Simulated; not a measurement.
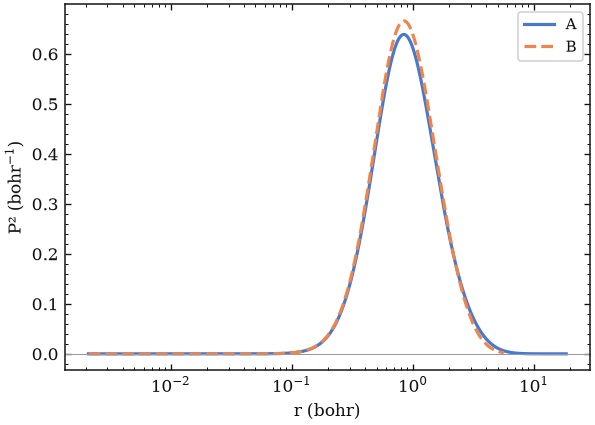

Two charge states of chromium were computed: Cr in [Ar] 3d5 4s1 (open shells shared over both j by 2j + 1); Cr⁺ in [Ar] 3d5 (open shells shared over both j by 2j + 1). Method: Dirac Kohn-Sham, PBEsol, spin-unpolarised, spherical densities, finite nucleus; computed with the in-house radial solver.

The plot shows P² of the 3d5/2 orbital in both runs (large components where relativistic).

**Which curve belongs to which run?**

A is Cr in [Ar] 3d5 4s1 (open shells shared over both j by 2j + 1) (⟨r⟩ = 1.52 bohr, eigenvalue −2.90 eV); B is Cr⁺ in [Ar] 3d5 (open shells shared over both j by 2j + 1) (⟨r⟩ = 1.42 bohr, eigenvalue −9.81 eV). Fewer electrons screen less, so the orbital shrinks.

Timing: of two timed runs behind this, the shorter took 0.12 s of wall time and the longer 0.15 s, on one thread of Arm Neoverse N1. The hosts were shared with other jobs, which can slow a run.
